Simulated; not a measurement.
# Single-point calculation, with input and output: C2H7B

The run: single-point calculation of C2H7B. Method and program: RKS PBE-QIDH (frozen core)/def2-TZVPP.

The geometry comes from this level: PBE0-D4/def2-TZVP.

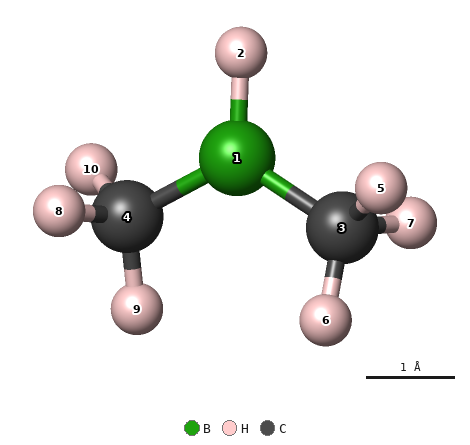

The structure (ball-and-stick view, seen at a tilt; atoms are numbered from 1 in the order of the input). Bond lengths as drawn: B–C 1.56 Å, B–H 1.20 Å and C–H 1.09 to 1.10 Å.

### Input
```yaml
crystal:
  periodic: [false, false, false]
  atoms:
    - {symbol: B, position_ang: [-0.884248, 0.779471, 0.370818]}
    - {symbol: H, position_ang: [-1.646947, 1.180168, -0.470808]}
    - {symbol: C, position_ang: [0.361710, 1.650064, 0.710727]}
    - {symbol: C, position_ang: [-1.197266, -0.580712, 1.062053]}
    - {symbol: H, position_ang: [0.165272, 2.725104, 0.688577]}
    - {symbol: H, position_ang: [0.872490, 1.384905, 1.639321]}
    - {symbol: H, position_ang: [1.077241, 1.473528, -0.108602]}
    - {symbol: H, position_ang: [-1.986774, -0.361504, 1.799119]}
    - {symbol: H, position_ang: [-0.363907, -1.022118, 1.613601]}
    - {symbol: H, position_ang: [-1.634435, -1.324501, 0.390950]}
basis:
  gaussian: {orbitals: def2-TZVPP}
hamiltonian: {xc: {name: PBE-QIDH}}
```

Launched with:
```bash
dft run in.yaml --threads 8 --pin off --events-out ev --progress --plain --max-ram 19148MiB
```

### The program's output
```
Functional definition: PBE-QIDH
  name "PBE-QIDH"
  cite "Brémond, Sancho-García, Pérez-Jiménez & Adamo, J. Chem. Phys. 141, 031101 (2014) doi:10.1063/1.4890314"
  cite "Perdew, Burke & Ernzerhof, Phys. Rev. Lett. 77, 3865 (1996) doi:10.1103/PhysRevLett.77.3865"
  parameter a = 3^(-1/3)
  parameter c = 1/3
  exchange = (1 - a)*pbe_x + a*exact_x
  correlation = (1 - c)*pbe_c + c*(mp2_os + mp2_ss)
1090 factors; integrals over basis functions are off by at most 1.0e-3 eV
mean field evaluation 1: about -2852.5489 eV, gradient 4.2e1 eV
mean field evaluation 2: about -2852.5500 eV, gradient 4.2e1 eV
mean field evaluation 4: about -2856.6565 eV, gradient 1.7e0 eV
mean field evaluation 8: about -2856.6698 eV, gradient 7.4e-2 eV
mean field evaluation 16: about -2856.6698 eV, gradient 6.1e-6 eV
mean field -2856.66982164 eV, -104.9806796251 hartree, gradient 1.6e-6 eV, S^2 0.000000; 0 other end points of the search recorded, 0 dependent functions left out
3 core orbitals not correlated: weight in the atoms' cores, before any rotation towards them, 1.000 or more for the frozen orbitals, at most 0.000 for the correlated occupied ones
reference -2856.66983360 eV, -104.9806800646 hartree; 9, 9 occupied and 179, 179 virtual orbitals, 1090 factors
second order -14.15449596 eV of doubles, -0.00000000 eV of singles
Total energy: -2861.38799892 eV, -105.1540694420 hartree
```

### Key numbers

| quantity | value |
| --- | --- |
| outcome | converged |
| total energy | −2861.3880 eV |
| mean-field energy | −2856.6698 eV |
| SCF solution under orbital rotations | stable |
| hardware | 8 threads of Intel Xeon @ 2.50GHz, 180 GiB of memory available, shared host |
| wall time | 3.7 s (CPU time 17 s) |
| peak memory | 0.55 GiB |
